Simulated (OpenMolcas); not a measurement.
# Au⁶⁺ among point charges: CASSCF and CASPT2 levels and susceptibility

Aim: the splitting of the states of Au⁶⁺ in the field of 3 point charges, its lowest levels with spin-orbit coupling and its magnetic susceptibility.

Program: OpenMolcas 26.06. Level of theory: state-averaged CASSCF and CASPT2, spin-orbit coupling by RASSI with atomic mean-field integrals. These are calculated values, not measurements, unless marked.

### Step 1. The atom as given

| Quantity | Value |
| --- | --- |
| Species | Au⁶⁺ (gold, Z = 79, 73 electrons) |
| Basis | ANO-RCC-VDZP [7s6p4d2f], 59 functions |
| Scalar Hamiltonian | DKH2, point nucleus |
| Inactive shells | 1s 2s 2p 3s 3p 3d 4s 4p 4d 4f 5s 5p |
| Active space | 5 electrons in 5 orbitals (5d) |
| Some configurations of this space | 5d⁵ |
| Orbitals | optimised for each spin and parity, averaged over all roots |

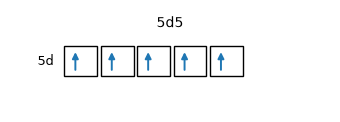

The shells outside the core, filled by Hund's rule for the drawing.

The ion sits among 3 point charges of -2.5 e arranged as a planar triangle (D3h), 1.91 Å from the ion.

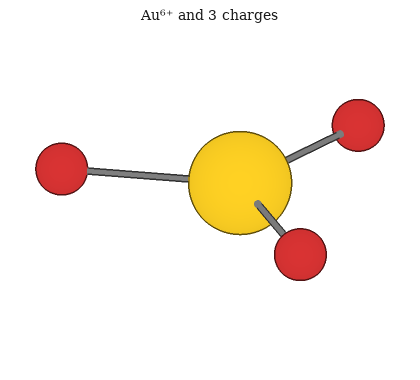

The ion and the point charges (red).

Each step is its own input file, run in one work folder so that later steps find the files of earlier ones. Labels, J, g values, rates, χT and fits are worked out afterwards by a script from the matrices that RASSI stores.

### Step 2. Basis and integrals

a.inp reads:

```
&GATEWAY
Coord
1

Au 0.0 0.0 0.0
Basis=ANO-RCC-VDZP
Group=NoSym
NoMove
AngMom=0.0 0.0 0.0
AMFI
XField
3 Angstrom 0
1.910000 0.000000 0.000000 -2.500000
-0.955000 1.654109 0.000000 -2.500000
-0.955000 -1.654109 0.000000 -2.500000
&SEWARD
```

Launch:

```bash
$ OMP_NUM_THREADS=1 MOLCAS_MEM=1689 MOLCAS_PROJECT=a pymolcas a.inp > a.log
```

Output:

```text
Basis set label: AU.ANO-RCC...7S6P4D2F.

      Electronic valence basis set:
      ------------------
      Associated Effective Charge  79.000000 au
      Associated Actual Charge     79.000000 au
      Nuclear Model: Point charge

      Shell  nPrim  nBasis  Cartesian Spherical Contaminant
         s      24       7        X
         p      21       6        X
         d      15       4                 X
         f      11       2                 X
                  Relativistic Douglas-Kroll-Hess integrals:
                    - DKH order of Hamiltonian: 2
                    - DKH order of Properties : 0
                  Atomic mean-field integrals
```

### Step 3. Reference wave functions, sextets, 1 root

a.inp reads:

```
&RASSCF
FileOrb=start.orb
Symmetry=1
Spin=6
nActEl=5 0 0
Inactive=34
Ras2=5
CIRoot=1 1 1
SDav=1
CIMx=300
Iter=120 100
PrWF=0.3
OrbListing=Nothing
MaxOrb=0
>>> COPY $Project.JobIph JOB001
```

start.orb holds the contracted functions of the basis, ordered by shell, or the orbitals of the step before.

Output:

```text
Wave function specifications:
      -----------------------------

      Number of closed shell electrons          68
      Number of electrons in active shells       5
      Max number of holes in RAS1 space          0
      Max nr of electrons in RAS3 space          0
      Number of inactive orbitals               34
      Number of active orbitals                  5
      Number of secondary orbitals              20
      Spin quantum number                      2.5
      State symmetry                             1
Orbital specifications:
      -----------------------

      Symmetry species                           1
                                                 a
      Frozen orbitals                            0
      Inactive orbitals                         34
      Active orbitals                            5
      RAS1 orbitals                              0
      RAS2 orbitals                              5
      RAS3 orbitals                              0
      Secondary orbitals                        20
      Deleted orbitals                           0
      Number of basis functions                 59
      Number of CSFs                             1
      Number of root(s) required                 1
      Iter CI   SX   CI       RASSCF       Energy    max ROT     max BLB   max BLB  Level Ln srch  Step   QN
          iter iter root      energy       change     param      element    value   shift minimum  type update
 Nr of preliminary CI iterations:   1
      Total energies have been shifted. Add               -18000.00 au
        1   1    8    1  -996.42257139    0.00E+00   2.37E-01*  39  52 1  6.78E-01*  0.00   0.00    SX    NO
        2   1    8    1  -997.39682221   -9.74E-01*  3.88E-02   27  56 1 -1.28E-01*  0.00   0.00    SX    NO
        3   1    7    1  -997.42682369   -3.00E-02*  2.41E-03   18  47 1  1.25E-02*  0.00   0.00    SX    NO
        4   1    6    1  -997.42693266   -1.09E-04*  3.64E-04   34  47 1  2.23E-03*  0.00   0.00    SX    NO
        5   1    6    1  -997.42693547   -2.81E-06*  9.61E-05   27  56 1  4.26E-04*  0.00   0.81    QN   YES
        6   1    4    1  -997.42693571   -2.41E-07*  5.37E-06   34  44 1 -2.78E-05   0.00   1.02    QN   YES
        7   1    3    1  -997.42693571   -5.93E-10  -1.27E-06   33  35 1 -2.96E-06   0.00   1.12    QN   YES
      Convergence after  7 iterations
        8   1    3    1  -997.42693571    2.18E-11  -1.27E-06   33  35 1 -3.50E-07   0.00   1.12    QN   YES
      Natural orbitals and occupation numbers for root  1
      sym 1:   1.000000   1.000000   1.000000   1.000000   1.000000
::    RASSCF root number  1 Total energy: -18997.42693571
```

### Step 4. Reference wave functions, quartets, 24 roots

a.inp reads:

```
&RASSCF
FileOrb=start.orb
Symmetry=1
Spin=4
nActEl=5 0 0
Inactive=34
Ras2=5
CIRoot=24 24 1
SDav=24
CIMx=300
Iter=120 100
PrWF=0.3
OrbListing=Nothing
MaxOrb=0
>>> COPY $Project.JobIph JOB002
```

Output, shortened:

```text
[...]
      Number of active orbitals                  5
[...]
      Spin quantum number                      1.5
[...]
      Active orbitals                            5
[...]
      Number of CSFs                            24
      Number of root(s) required                24
[...]
      Convergence after  7 iterations
[...]
      Natural orbitals and occupation numbers for root  1
      sym 1:   1.000000   1.000000   1.828523   1.000000   0.171477
      Natural orbitals and occupation numbers for root  2
      sym 1:   0.171478   1.000000   1.828524   1.000000   0.999998
      Natural orbitals and occupation numbers for root  3
      sym 1:   0.592404   1.407596   1.000000   1.407597   0.592403
::    RASSCF root number  1 Total energy: -18997.31725008
::    RASSCF root number  2 Total energy: -18997.31725007
::    RASSCF root number  3 Total energy: -18997.31622227
[...]
::    RASSCF root number 21 Total energy: -18997.15058335
::    RASSCF root number 22 Total energy: -18997.15050782
::    RASSCF root number 23 Total energy: -18997.13209448
::    RASSCF root number 24 Total energy: -18997.13209447
```

### Step 5. Reference wave functions, doublets, 75 roots

a.inp reads:

```
&RASSCF
FileOrb=start.orb
Symmetry=1
Spin=2
nActEl=5 0 0
Inactive=34
Ras2=5
CIRoot=75 75 1
SDav=75
CIMx=300
Iter=120 100
PrWF=0.3
OrbListing=Nothing
MaxOrb=0
>>> COPY $Project.JobIph JOB003
```

Output, shortened:

```text
[...]
      Number of active orbitals                  5
[...]
      Spin quantum number                      0.5
[...]
      Active orbitals                            5
[...]
      Number of CSFs                            75
      Number of root(s) required                75
[...]
      Convergence after  6 iterations
[...]
      Natural orbitals and occupation numbers for root  1
      sym 1:   0.403265   1.574961   1.043549   0.403265   1.574961
      Natural orbitals and occupation numbers for root  2
      sym 1:   0.531516   1.463403   1.384732   0.528888   1.091461
      Natural orbitals and occupation numbers for root  3
      sym 1:   0.531030   1.091461   1.384733   0.529372   1.463403
::    RASSCF root number  1 Total energy: -18997.25014147
::    RASSCF root number  2 Total energy: -18997.24552588
::    RASSCF root number  3 Total energy: -18997.24552588
[...]
::    RASSCF root number 27 Total energy: -18997.20175990
::    RASSCF root number 28 Total energy: -18997.19710386
::    RASSCF root number 29 Total energy: -18997.19704777
::    RASSCF root number 30 Total energy: -18997.19132744
```

### Step 6. State interaction with spin-orbit coupling

a.inp reads:

```
&RASSI
NrOfJobIphs=3 1 24 75
1
1 2 3 4 5 6 7 8 9 10 11 12 13 14 15 16 17 18 19 20 21 22 23 24
1 2 3 4 5 6 7 8 9 10 11 12 13 14 15 16 17 18 19 20 21 22 23 24 25 26 27
28 29 30 31 32 33 34 35 36 37 38 39 40 41 42 43 44 45 46 47 48 49 50 51
52 53 54 55 56 57 58 59 60 61 62 63 64 65 66 67 68 69 70 71 72 73 74 75
IphNames
JOB001
JOB002
JOB003
EJob
SpinOrbit
DIPRint=1.0
SOCoupling=1000.0
Subsets=2
Property=9
'ANGMOM' 1 'ANGMOM' 2 'ANGMOM' 3 'MLTPL  1' 1 'MLTPL  1' 2 'MLTPL  1' 3
'AMFI' 1 'AMFI' 2 'AMFI' 3
SOProperty=3
'ANGMOM' 1 'ANGMOM' 2 'ANGMOM' 3
```

Output:

```text
SPIN-FREE ENERGIES:
  (Shifted by EMIN (a.u.) =     -18997.4269357140)

 SF State       Relative EMIN(au)   Rel lowest level(eV)    D:o, cm**(-1)      L_eff

     1             0.0000000000        0.0000000000              0.0000         0.0
     2             0.1096856318        2.9846980932          24073.2136         3.4
     3             0.1096856425        2.9846983841          24073.2160         3.4
     4             0.1107134445        3.0126663000          24298.7924         3.8
     5             0.1108558320        3.0165408616          24330.0429         3.8
     6             0.1172470573        3.1904549618          25732.7547         2.3
     7             0.1172470600        3.1904550361          25732.7553         2.3
     8             0.1438090553        3.9132437493          31562.4394         3.6
     9             0.1438090559        3.9132437668          31562.4395         3.6
    10             0.1450668467        3.9474699966          31838.4927         4.0
    11             0.1450668467        3.9474699966          31838.4927         4.0
    12             0.1458848102        3.9697279164          32018.0149         4.0
    13             0.1636472140        4.4530675469          35916.4120         2.9
    14             0.1636472151        4.4530675785          35916.4122         2.9
    15             0.1708735063        4.6497049795          37502.3998         1.0
    16             0.1756247208        4.7789921128          38545.1709         2.0
    26             0.1767942423        4.8108164127          38801.8512         5.1
    27             0.1814098290        4.9364129267          39814.8554         5.3
    28             0.1814098297        4.9364129437          39814.8555         5.3
    29             0.1830662392        4.9814861432          40178.3954         5.4
    30             0.1830788228        4.9818285616          40181.1572         5.4
    31             0.1839107789        5.0044672397          40363.7504         5.3
    32             0.1839107789        5.0044672397          40363.7504         5.3
    33             0.1850757944        5.0361689271          40619.4418         5.5
    34             0.1850758043        5.0361691968          40619.4439         5.5
    35             0.1938659334        5.2753607930          42548.6543         4.0
    36             0.1938659352        5.2753608429          42548.6547         4.0
    37             0.1982090208        5.3935422229          43501.8518         3.6
    38             0.1983076498        5.3962260550          43523.4983         3.6
    17             0.1999658197        5.4413471567          43887.4246         1.9
    18             0.1999658251        5.4413473038          43887.4258         1.9
    39             0.2004887638        5.4555771899          44002.1975         3.9
    40             0.2004887732        5.4555774462          44002.1996         3.9
    41             0.2019167831        5.4944355738          44315.6115         3.6
    42             0.2040872160        5.5534960614          44791.9665         3.4
    43             0.2050462920        5.5795938503          45002.4594         5.9
    44             0.2050462920        5.5795938503          45002.4594         5.9
    45             0.2087923386        5.6815289716          45824.6216         6.0
    46             0.2087935438        5.6815617651          45824.8860         6.0
    47             0.2128778004        5.7927000499          46721.2768         3.3
Eigenvalues of complex Hamiltonian:
   -----------------------------------
  (Shifted by EMIN (a.u.) =     -18997.4269357140)

 SO State       Relative EMIN(au)   Rel lowest level(eV)    D:o, cm**(-1)     J-value

     1            -0.0393582205        0.0000000000              0.0000         2.5
     2            -0.0393582205        0.0000000000              0.0000         2.5
     3            -0.0361010446        0.0886322732            714.8675         2.1
     4            -0.0361010446        0.0886322732            714.8675         2.1
     5            -0.0321922271        0.1949966149           1572.7538         1.2
     6            -0.0321922271        0.1949966149           1572.7538         1.2
     7             0.0285215981        1.8471039632          14897.8982         2.6
     8             0.0285215981        1.8471039632          14897.8982         2.6
     9             0.0421349044        2.2175408996          17885.6736         2.7
    10             0.0421349044        2.2175408996          17885.6736         2.7
    11             0.0509625889        2.4577544304          19823.1263         2.7
    12             0.0509625889        2.4577544304          19823.1263         2.7
    13             0.0642271806        2.8187023586          22734.3677         3.7
    14             0.0642271806        2.8187023586          22734.3677         3.7
    15             0.0668278976        2.8894714749          23305.1591         3.2
    16             0.0668278976        2.8894714749          23305.1591         3.2
    17             0.0751202384        3.1151175626          25125.1176         3.6
    18             0.0751202384        3.1151175626          25125.1176         3.6
    19             0.0826382203        3.3196922731          26775.1239         1.5
    20             0.0826382203        3.3196922731          26775.1239         1.5
    21             0.0868135543        3.4333088973          27691.5038         3.2
    22             0.0868135543        3.4333088973          27691.5038         3.2
    23             0.0912291877        3.5534644031          28660.6233         3.2
    24             0.0912291877        3.5534644031          28660.6233         3.2
    25             0.0966156833        3.7000384154          29842.8224         3.2
    26             0.0966156833        3.7000384154          29842.8224         3.2
    27             0.0971673159        3.7150491037          29963.8918         3.0
    28             0.0971673159        3.7150491037          29963.8918         3.0
    29             0.1036879507        3.8924846157          31395.0057         3.7
    30             0.1036879507        3.8924846157          31395.0057         3.7
    31             0.1043470175        3.9104187361          31539.6541         3.5
    32             0.1043470175        3.9104187361          31539.6541         3.5
    33             0.1049406108        3.9265712353          31669.9328         2.0
    34             0.1049406108        3.9265712353          31669.9328         2.0
    35             0.1076057642        3.9990937537          32254.8664         4.2
    36             0.1076057642        3.9990937537          32254.8664         4.2
    37             0.1091946349        4.0423291279          32603.5832         3.9
    38             0.1091946349        4.0423291279          32603.5832         3.9
    39             0.1159428142        4.2259564412          34084.6374         1.9
    40             0.1159428142        4.2259564412          34084.6374         1.9
    41             0.1174435254        4.2667928716          34414.0054         4.2
Weights of the five most important spin-orbit-free states for each spin-orbit state.

 SO State  Total energy (au)           Spin-free states, spin, and weights
 -------------------------------------------------------------------------------------------------------
    1        -0.039358       1 2.5  0.6958   15 1.5  0.1038    6 1.5  0.0530    7 1.5  0.0530    8 1.5  0.0113
    2        -0.039358       1 2.5  0.6958   15 1.5  0.1038    6 1.5  0.0530    7 1.5  0.0530    8 1.5  0.0113
    3        -0.036101       1 2.5  0.7570   15 1.5  0.0705    7 1.5  0.0326    6 1.5  0.0326   17 1.5  0.0192
    4        -0.036101       1 2.5  0.7570   15 1.5  0.0705    7 1.5  0.0326    6 1.5  0.0326   17 1.5  0.0192
    5        -0.032192       1 2.5  0.8160   17 1.5  0.0378   18 1.5  0.0378    6 1.5  0.0301    7 1.5  0.0301
    6        -0.032192       1 2.5  0.8160   17 1.5  0.0378   18 1.5  0.0378    6 1.5  0.0301    7 1.5  0.0301
    7         0.028522       1 2.5  0.1576    2 1.5  0.1536    3 1.5  0.1536    6 1.5  0.0811    7 1.5  0.0811
    8         0.028522       1 2.5  0.1576    2 1.5  0.1536    3 1.5  0.1536    6 1.5  0.0811    7 1.5  0.0811
    9         0.042135       4 1.5  0.2115    5 1.5  0.2104    1 2.5  0.0848   47 0.5  0.0660   48 0.5  0.0660
   10         0.042135       4 1.5  0.2115    5 1.5  0.2104    1 2.5  0.0848   47 0.5  0.0660   48 0.5  0.0660
   11         0.050963       6 1.5  0.3135    7 1.5  0.3135    2 1.5  0.1213    3 1.5  0.1213   41 0.5  0.0333
   12         0.050963       6 1.5  0.3135    7 1.5  0.3135    2 1.5  0.1213    3 1.5  0.1213   41 0.5  0.0333
```

These steps took 28 s in all on 1 thread of Arm Neoverse V1, shared host.

States without spin-orbit coupling:

| state | degeneracy | E (cm-1) | free-ion L (%) |
| --- | --- | --- | --- |
| 6A1 | 1 | 0 | S (100) |
| 4E | 2 | 24073 | G (55) |
| 4A2 | 1 | 24299 | G (79) |
| 4A1 | 1 | 24330 | G (79) |
| 4E | 2 | 25733 | D (42) |
| 4E | 2 | 31562 | G (78) |
| 4E | 2 | 31838 | G (100) |
| 4A1 | 1 | 32018 | G (100) |
| 4E | 2 | 35916 | D (60) |
| 4A2 | 1 | 37502 | P (100) |
| 4A1 | 1 | 38545 | D (100) |
| 2A1 | 1 | 38802 | I (61) |
| 2E | 2 | 39815 | I (69) |
| 2A2 | 1 | 40178 | I (57) |
| 2A1 | 1 | 40181 | I (57) |
| 2E | 2 | 40364 | I (48) |
| 2E | 2 | 40619 | I (72) |
| 2E | 2 | 42549 | F (40) |
| 2A1 | 1 | 43502 | F (76) |
| 2A2 | 1 | 43523 | F (76) |
| 4E | 2 | 43887 | P (53) |
| 2E | 2 | 44002 | G (31) |
| 2A2 | 1 | 44316 | F (71) |
| 2A1 | 1 | 44792 | D (45) |

With spin-orbit coupling:

```tsv
E (cm-1)	Degeneracy	Label	2S+1	g
0.0	2	E1/2	6	1.84 5.53 5.53
714.9	2	E3/2	6	0.00 0.00 5.62
1573	2	E1/2	6	0.00 0.00 9.58
14898	2	E1/2	4	0.51 3.51 3.51
17886	2	E3/2	4	0.00 0.00 1.78
19823	2	E1/2	4	1.89 3.52 3.52
22734	2	E1/2	4	0.05 0.05 4.77
23305	2	E3/2	4	0.00 0.00 2.51
25125	2	E1/2	4	0.05 0.05 7.76
26775	2	E1/2	4	0.01 0.01 4.29
27692	2	E1/2	4	1.05 1.11 1.11
28661	2	E3/2	4	0.00 0.00 11.02
29843	2	E1/2	4	0.00 0.00 5.48
29964	2	E3/2	4	0.00 0.00 3.62
31395	2	E3/2	4	0.00 0.00 3.57
31540	2	E1/2	4	1.62 2.78 2.78
31670	2	E1/2	4	0.01 0.01 8.13
32255	2	E1/2	4	0.70 3.52 3.52
32604	2	E1/2	4	1.50 2.75 2.75
34085	2	E1/2	4	0.00 0.00 13.31
34414	2	E3/2	4	0.00 0.00 4.84
35274	2	E1/2	4	0.00 0.00 8.37
35771	2	E1/2	4	0.00 0.00 7.36
36649	2	E1/2	4	0.12 1.06 1.06
```

The table of states holds 24 of 65 computed; the rest, higher up, is left out. Labels of spin-orbit levels are those of the rotation subgroup (D3 for D3h). Principal g values are given for doublets only; a zero marks a field direction without first-order Zeeman splitting.

Powder χT (cm³ K/mol): 2.02 at 2 K, 2.03 at 5 K, 2.05 at 10 K, 2.08 at 20 K, 2.18 at 50 K, 2.35 at 100 K, 2.52 at 150 K, 2.68 at 200 K, 2.82 at 250 K, 2.94 at 300 K.

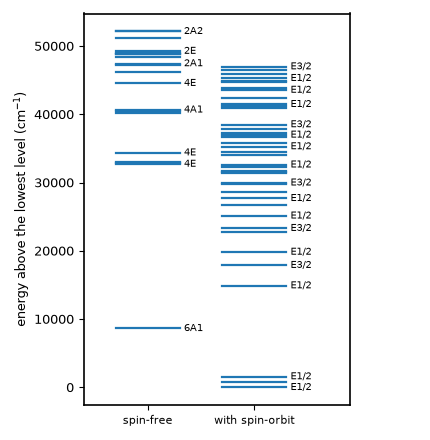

The states in the field without (left) and with (right) spin-orbit coupling.

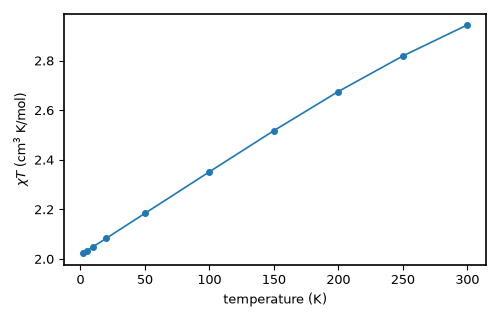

χT against temperature.

Orbitals of the lowest block (energies include the constant potential of the surroundings):

| shell | space | energy (hartree) | mean occupation | ⟨r²⟩ (bohr²) |
| --- | --- | --- | --- | --- |
| 1s | inactive | -2977.1952 | 2.000 | 0.000362 |
| 2s | inactive | -532.3157 | 2.000 | 0.00591 |
| 2p | inactive | -462.8298 | 6.000 | 0.00497 |
| 3s | inactive | -129.0989 | 2.000 | 0.0385 |
| 3p | inactive | -108.4692 | 6.000 | 0.0394 |
| 3d | inactive | -85.2558 | 10.000 | 0.0329 |
| 4s | inactive | -30.3076 | 2.000 | 0.187 |
| 4p | inactive | -23.3836 | 6.000 | 0.212 |
| 4d | inactive | -14.6635 | 10.000 | 0.242 |
| 4f | inactive | -5.0022 | 14.000 | 0.293 |
| 5s | inactive | -5.7814 | 2.000 | 0.974 |
| 5p | inactive | -3.7601 | 6.000 | 1.22 |
| 5d | RAS2 |  | 5.000 | 1.92 |

[end of part 1 of 2]
